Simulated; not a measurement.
# Li3VO4 (Pmn2_1): V_O (site 2), q = +1, part 2 of 2

One charge state (+1) of a vacancy in Li3VO4 (Pmn2_1), run in a cell of 64 host atoms with 1 O taken out.

Plane-wave PAW DFT, LDA; relaxation and single points of a defect supercell at fixed charge in a uniform background.

So far: Starting point; Geometry, LDA.

**2. Geometry, LDA (continued)**

Level of this step: plane-wave PAW DFT, LDA; relaxation of all atoms of a defect supercell at fixed charge in a uniform background.

The steps of the relaxation:

```
step  energy less that of the first step (eV)  largest force component (eV/Å)
   1                                   0.0000                          6.5069
   2                                  -2.8098                          2.8286
   3                                  -3.8333                          0.8001
   4                                  -3.9548                          0.1238
   5                                  -3.9672                          0.0760
   6                                  -3.9757                          0.0259
   7                                  -3.9762                          0.0052
```

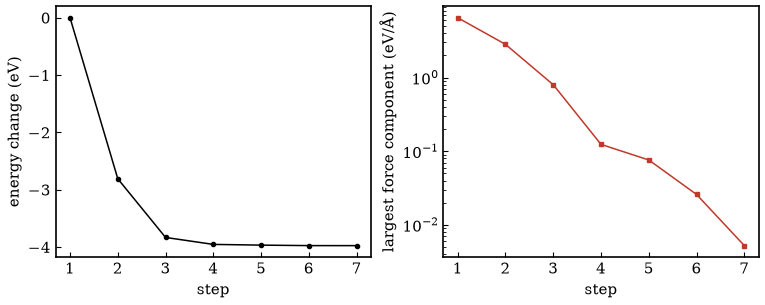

Energy and largest force along the relaxation.

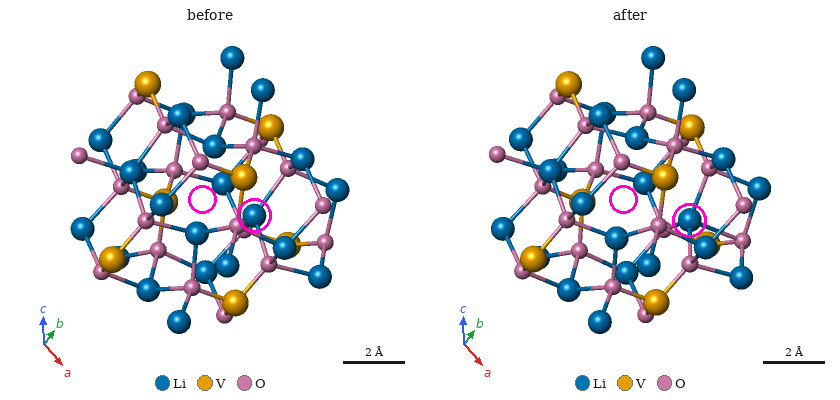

Before and after: the atoms that start within 5 Å of the centre. Li20, which moves most, is ringed if it is among them. A ring with no atom in it marks the empty centre.

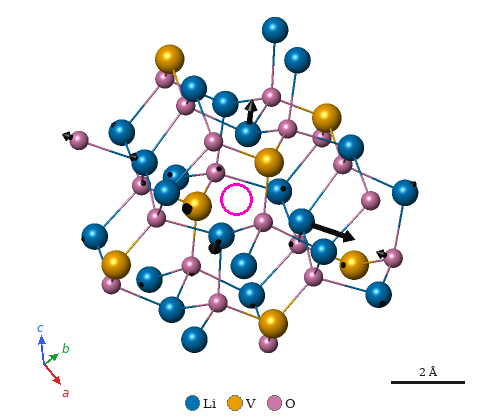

Displacements in the relaxation from the typed sites near the centre, exaggerated, the mean shift taken out; the longest in the cell stands for 0.55 Å. A ring marks the centre wherever it is empty.

The atoms that moved most (Å, from the sites as typed, ahead of the random displacement, the mean shift of all atoms taken out):

```csv
atom,dx,dy,dz,length
Li20,0.000,0.049,0.546,0.549
Li5,-0.240,0.167,-0.095,0.308
Li10,0.240,0.167,-0.094,0.307
V30,0.000,-0.172,-0.039,0.177
O54,0.000,0.000,-0.133,0.133
Li17,0.000,0.032,-0.103,0.108
Li8,-0.046,0.030,0.020,0.058
Li11,0.046,0.030,0.020,0.058
```

The largest force component ends at 0.0052 eV/Å, within the tolerance of 0.01 eV/Å. The energy fell by 3.98 eV, counted from the randomly displaced start.

The atoms nearest to the centre after the run:

```csv
atom,distance (Å)
V30,1.889
Li5,2.215
Li10,2.226
Li20,2.486
O62,2.749
O45,2.841
O50,2.848
Li17,2.995
```

**3. Levels and charges at this geometry**

This run also reports how far each state near the gap is spread, and the spin density at the nuclei.

Contents of qp1_M1.point/input.yaml:

```yaml
crystal:
  checkpoint: "../qp1_M1.relax_smeared.run"
  host: checkpoint
total_charge: 1
basis:
  ecutwfc: 420
  xc_grid: 2
hamiltonian:
  xc: lda
kpoints:
  mp_grid: { grid: [1, 1, 1] }
magnetization:
  spin_polarized: true
  initial_magnetization: 1
  spin_locking: { lock_magnetization: hard }
scf:
  occupations: { method: fermi_dirac, width: 0.01 }
  max_iter: 80
output:
  forces: true
  eigenvalues: true
  charged_corrections:
    epsilon: [3.25, 3.13, 3.33]
    static_epsilon: [6.65, 6.29, 7.7]
    defect_position: [0.372657, 0.555013, 0.317644]
  eigenstates: { localisation: true }
  populations: true
  efg: {}
  band_densities: [{ bands: [v1, v1] }, { bands: [c1, c1] }]
  write_density: true
  write_potential: true
  volumetric_format: npy
checkpoint:
  write: "../qp1_M1.point.run"
  compress: false
  write_wavefunctions: false
  write_every: 100000
```

Command:

```
dft run input.yaml --threads 4 --pin off --max-ram 7536MiB --backend cpu --events-out ev --progress --plain --runs-dir out
```

Numbers of over 12 decimals in the logs are rounded to 6 here.

The program printed:

```text
[...]
crystal.checkpoint: the structure is that of <dir>, a `relax` run, at its step 7: its result, under lda at a charge of 1 e; 63 atoms read, 1 with a starting moment; this run starts in the magnetic order that was found there; [...]
[...]
Crystal: 63 atoms, lattice volume = 635.003 Å³
Basis set: ecut = 420 eV, 12421 PW (Γ), exchange–correlation on 128×128×128 points (8 copies of the dense FFT grid, shifted against one another)
Bands: 244, of which v1, the nominal top of the filled ones, is band 181 counted from 1 (180 counted from 0)
Symmetry: 1 space group operations
[...]
k-points: 1
[...]
Starting moments: Σ|m| = 1 μB on 1 of 63 sites
[...]
SCF iter   1: F=—  HF=-45025.701297 eV  |F-HF|=—  |Δ(HF+E_count)|=         —  Δρ=4.82e-2 (↑4.82e-2 ↓4.73e-2)  dr2=7.54e1  dr2_m=1.69e-1  M=1.000 μB ∫|m|=1.095 μB  β_m=0.30  ethr=3.10e-3  ⟨swp⟩=5.0  Hψ=1588  notcnv=0  defer=34
[...]
SCF iter  17: F=-45013.662645 eV  HF=-45013.662645 eV  |F-HF|=2.62e-8  |Δ(HF+E_count)|=   1.53e-8  Δρ=1.41e-6 (↑1.33e-6 ↓1.41e-6)  dr2=5.88e-8  dr2_m=1.80e-10  M=1.000 μB ∫|m|=1.177 μB  ethr=2.77e-11  ⟨swp⟩=11.5  Hψ=3405  notcnv=0
SCF 1 converged in 17 iterations: F = -45013.662645 eV  dr2 = 5.88e-8
[...]
SCF converged after 17 iterations
[...]
Magnetization: 1.0000 μB (181.0000 up, 180.0000 down)
Absolute magnetization: 1.1777 μB (∫|ρ↑−ρ↓|, with the PAW one-centre terms)
[...]
Per-site moments (μB) at R_I (Å): [(5.030655581659168e-5, 0.785067), (-7.937215482302795e-5, 0.784274), (-9.405462498834378e-5, 0.784700), [... 60 left out ...]
Free energy (F): -45013.662645 eV
[...]
Internal energy: -45013.662645 eV  (E = F + TS)
E sigma→0 (E₀):  -45013.662645 eV
Fermi energy:    5.635302 (↑ 5.881062, ↓ 4.650376) eV
[...]
--- Forces (eV/Å), atoms counted from 1 ---
  atom   1  Li     0.00039296    -0.00038157     0.00043755
  atom   2  Li    -0.00001416     0.00100643     0.00076380
  [... 2 atoms left out ...]
  atom   5  Li     0.00042596    -0.00086188    -0.00020760
  [... 4 atoms left out ...]
  atom  10  Li    -0.00016483    -0.00054068    -0.00063887
  [... 6 atoms left out ...]
  atom  17  Li    -0.00007346    -0.00016923     0.00522585
  [... 2 atoms left out ...]
  atom  20  Li     0.00003602     0.00293204     0.00139544
  [... 9 atoms left out ...]
  atom  30  V     -0.00060051     0.00181941    -0.00363955
  [... 6 atoms left out ...]
  atom  37  O     -0.00097566    -0.00019972     0.00023870
  [... 7 atoms left out ...]
  atom  45  O     -0.00030415    -0.00179751     0.00135885
  [... 4 atoms left out ...]
  atom  50  O      0.00056730    -0.00197614     0.00153406
  [... 10 atoms left out ...]
  atom  61  O      0.00006778    -0.00115221    -0.00273957
  atom  62  O      0.00001151     0.00174192     0.00496029
  [... 1 atom left out ...]
  max |Σ_I F_I| component: 5.52e-5 eV/Å
--- PAW observables at the nuclei: V_zz in 10²¹ V/m², potentials from the cell's mean, atoms counted from 1 ---
  [... 8 lines on atoms farther from the defect left out ...]
  atom   5  Li V_zz =    +0.365016   η = 0.1661   by run symmetry: allowed
            electrostatic potential = -167.150674 V   contact ρ = 91.517231 e/Å³   contact ρ_s (e/Å³): all electrons +0.008137, valence +0.007885
  [... 8 lines on atoms farther from the defect left out ...]
  atom  10  Li V_zz =    +0.364897   η = 0.1665   by run symmetry: allowed
[...]
atom  17  Li V_zz =    -0.101517   η = 0.7749   by run symmetry: allowed
[...]
atom  20  Li V_zz =    +0.271292   η = 0.6044   by run symmetry: allowed
[...]
atom  30  V  V_zz =   +12.453066   η = 0.1937   by run symmetry: allowed
[...]
atom  37  O  V_zz =    +1.445284   η = 0.4245   by run symmetry: allowed
[...]
atom  45  O  V_zz =    +3.768980   η = 0.3398   by run symmetry: allowed
[...]
atom  50  O  V_zz =    +3.769177   η = 0.3396   by run symmetry: allowed
[...]
atom  61  O  V_zz =    +1.888800   η = 0.5588   by run symmetry: allowed
[...]
atom  62  O  V_zz =    +3.954546   η = 0.4795   by run symmetry: allowed
[...]
F Makov-Payne    = n/a  (the rows are of the electrons' constant alone; dft place-levels tells what screens the charge)
[...]
--- Band table (eV) ---
[...]
--- Löwdin populations: 63 sites ---
  site symbol       q [e]    m [muB]
     0     Li      2.2649     0.0002
     1     Li      2.2664     0.0015
  [... 2 atoms left out ...]
     4     Li      2.2555     0.0216
  [... 4 atoms left out ...]
     9     Li      2.2555     0.0216
  [... 6 atoms left out ...]
    16     Li      2.2699     0.0053
  [... 2 atoms left out ...]
    19     Li      2.2537     0.0120
  [... 9 atoms left out ...]
    29      V     11.8598     0.9026
  [... 6 atoms left out ...]
    36      O      6.8148     0.0049
  [... 7 atoms left out ...]
    44      O      6.7524    -0.0159
  [... 4 atoms left out ...]
    49      O      6.7524    -0.0160
  [... 10 atoms left out ...]
    60      O      6.7924     0.0056
    61      O      6.7453    -0.0238
  [... 1 atom left out ...]
  spilling = 0.006344 (of n_electrons = 361.000000)
--- Band densities, each state counted as filled ---
  window                                       electrons  max residual (eV)  cut levels
  bands: [v1, v1]                    1.000000 + 1.000000             1.2e-5           0
  bands: [c1, c1]                    1.000000 + 1.000000             1.0e-5           0
```

Elapsed: 25 s, on 4 threads of Intel Xeon Platinum 8259CL at 2.50GHz (Skylake/Cascade Lake), shared host; peak memory 1.4 GiB.

From eigenstates.tsv, first k-point; energies on the run's zero. The participation number counts the atoms that a state is spread over, of 63; bands count from 0.

```
spin  band  energy (eV)  occupation  participation  largest share on  share
down   174        2.999        1.00           20.3               O42   0.09
down   175        3.031        1.00           23.6               O53   0.10
down   176        3.034        1.00           26.9               O42   0.06
down   177        3.104        1.00           18.9               O49   0.11
down   178        3.134        1.00           18.6               O53   0.13
down   179        3.142        1.00           24.1               O46   0.09
down   180        6.155        0.00            2.3               V30   0.65
down   181        7.032        0.00            1.9               V30   0.71
down   182        7.080        0.00            2.1               V30   0.68
down   183        7.309        0.00            4.6               V31   0.43
down   184        7.312        0.00            4.6               V31   0.44
  up   175        3.031        1.00           23.8               O53   0.10
  up   176        3.031        1.00           26.6               O42   0.07
  up   177        3.103        1.00           18.8               O49   0.11
  up   178        3.132        1.00           18.5               O53   0.13
  up   179        3.141        1.00           24.1               O46   0.09
  up   180        5.116        1.00            2.1               V30   0.68
  up   181        6.647        0.00            2.0               V30   0.69
  up   182        6.700        0.00            2.0               V30   0.68
  up   183        7.303        0.00            5.7               V31   0.36
  up   184        7.308        0.00            4.6               V31   0.44
  up   185        7.350        0.00           11.3               V31   0.22
```

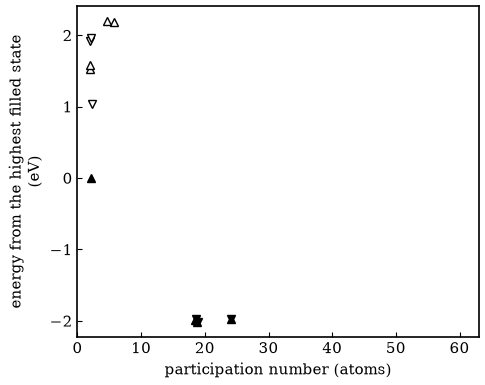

States next to the filling edge at the first k-point: energy against spread. Filled marks are occupied, open marks empty; triangles up and down are the spins.

Under LDA at the zone centre alone, the highest filled state is spin up, spread over 2 of 63 atoms, and the lowest empty one, 1.04 eV above it, is spin down, spread over 2 of 63 atoms.

Löwdin populations of the atoms near the centre, and their excess over far atoms of the same element, which can also hold differences between inequivalent host sites (the log counts sites from 0):

| atom | distance from the centre (Å) | electrons | excess |
| --- | --- | --- | --- |
| V30 | 1.89 | 11.860 | 0.162 |
| Li5 | 2.22 | 2.255 | -0.009 |
| Li10 | 2.23 | 2.255 | -0.009 |
| Li20 | 2.49 | 2.254 | -0.010 |
| O62 | 2.75 | 6.745 | -0.049 |
| O45 | 2.84 | 6.752 | -0.042 |
| O50 | 2.85 | 6.752 | -0.042 |
| Li17 | 2.99 | 2.270 | 0.006 |

The largest moments in the atoms' spheres: V30 0.43, O62 -0.03, O50 -0.02, O45 -0.02, O61 0.01, O37 0.00 μB.

Isotropic hyperfine couplings from the contact spin densities (Fermi contact term with core polarisation, no dipolar part), the largest:

```
atom  isotope  distance from the centre (Å)  contact spin density (e/Å³)  A (MHz)
 V30      51V                          1.89                         6.30   1099.6
 O61      17O                          3.06                       0.0907     -8.1
 V31      51V                          4.58                       0.0436      7.6
 O41      17O                          3.09                       0.0395     -3.6
 O33      17O                          3.08                       0.0395     -3.5
 O37      17O                          3.08                       0.0361     -3.2
 O38      17O                          3.10                       0.0361     -3.2
 O55      17O                          5.33                       0.0245     -2.2
Li10      7Li                          2.23                      0.00816      2.1
 Li5      7Li                          2.22                      0.00814      2.1
```

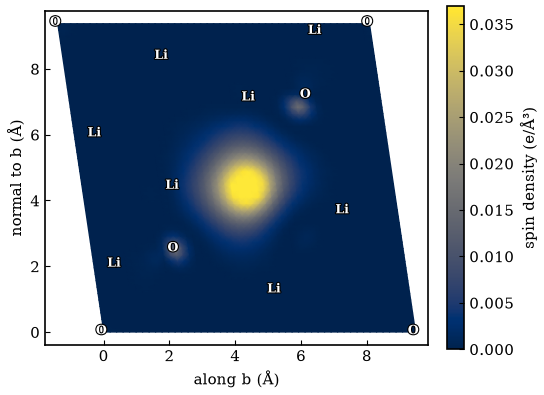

Spin density in the bc plane at fractional x = 0.373, through the centre, with atoms of Li and O within 0.45 Å of it.

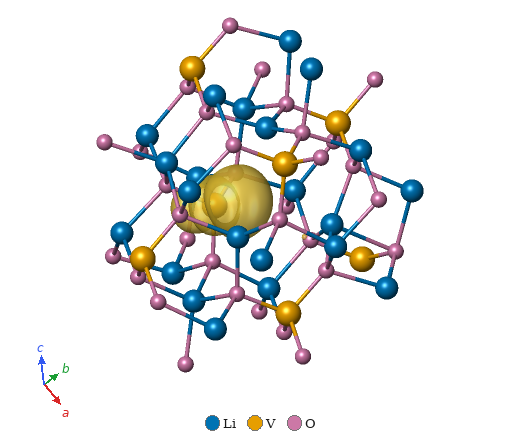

Surface of spin density = 0.023 e/Å³, which holds about 70 % of the integral of its size. Atoms within 5.5 Å of the centre are drawn.

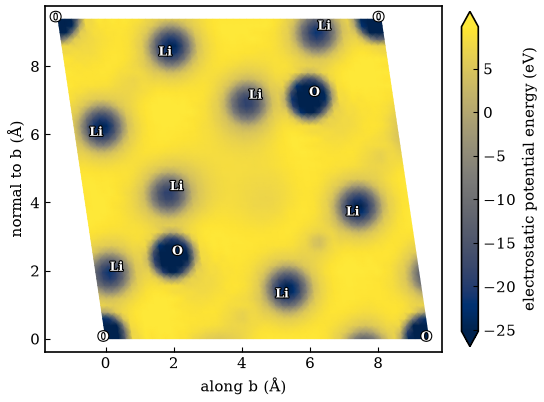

Electrostatic potential energy in the bc plane at fractional x = 0.373, through the centre, with atoms of Li and O within 0.45 Å of it. With pseudopotentials it is smooth inside the atoms' cores, unlike the true potential.

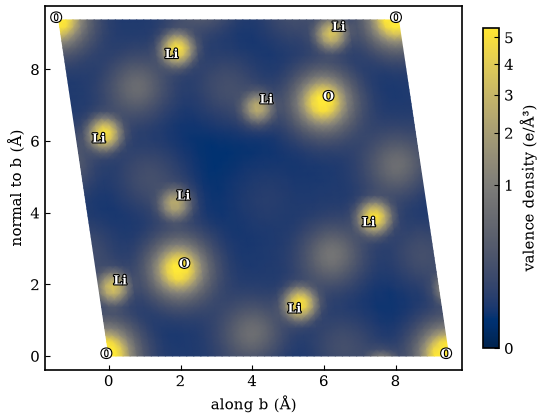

Valence density in the bc plane at fractional x = 0.373, through the centre, with atoms of Li and O within 0.45 Å of it. It is the smooth field of the valence electrons, not physical close to the nuclei. The colour scale is stretched toward low values.

From the caveats of place-levels on the LDA run of this state at the zone centre alone, each cut to its opening words:

- charge +1 (1 μB): its only k-point is the zone centre, where a defect's energies can be off by tenths of an eV or more
- charge +1 (1 μB): the far atoms show a dipole or second moment of the defect's charge, for which the correction takes or leaves out 0.065 eV: further moments aren't read, and [...]
- charge +1 (1 μB): it set out from the moments of a save, which an earlier run chose
- charge +1 (1 μB): flagged: stability check not made

**4. Outcome**

```
charge                                                                 : +1
total moment                                                           : 1.00 μB, locked in the input
energy gained in the first finished relaxation of this state as set up : 3.98 eV, from the randomly displaced start
largest displacement from the ideal sites                              : 0.55 Å
atoms nearest to the centre                                            : V 1.89, Li 2.22, Li 2.23, Li 2.49, O 2.75, O 2.84, O 2.85 Å
highest filled state at the first k-point                              : spin up, spread over 2 of 63 atoms
lowest empty state at the first k-point                                : 1.04 eV above it, spin down, spread over 2 of 63 atoms
largest contact hyperfine coupling                                     : 1100 MHz (51V, V30)
```

**Reading.** At charge +1 the cell relaxes by 3.98 eV from its start (a figure that depends in part on that start) in its first finished relaxation; after the last one (LDA) atoms stand up to 0.55 Å from the ideal sites; at the first k-point the highest filled state is spread over 2 of 63 atoms and the lowest empty one lies 1.04 eV above it. place-levels (LDA) holds charge +1 at 1 μB. The energy fell by 3.976 eV from the randomly displaced start; against the sites as typed, Li20 ends farthest off, by 0.55 Å, once the mean shift is taken out. Against a neutral run at the same places, place-levels reads the difference in charge as narrow (0.94 Å where it is widest against the cell, wide from 1.24 Å); the carrier so read can be that of either run. Limits: sampling at the zone centre alone can move energies of charged and open-shell states by tenths of an eV or more in cells of this size; LDA makes the gap too small and tends to spread out bound carriers.

[Logs are printed without paths, hosts, clocks, repeated set-up lines and the standing remarks that a program may print on its own settings, such as how far it seeks lower states.]

[Hosts, paths, dates, database ids (printed as entryN), source tags and the programs' standing remarks are cut or masked in the printed files.]

[A defect's name tells the site on which it was built; relaxed atoms can leave that site.]

[For some hosts the program warned that the k-mesh of the response run may be too coarse for force constants and the static dielectric constant; such warnings are not shown here.]
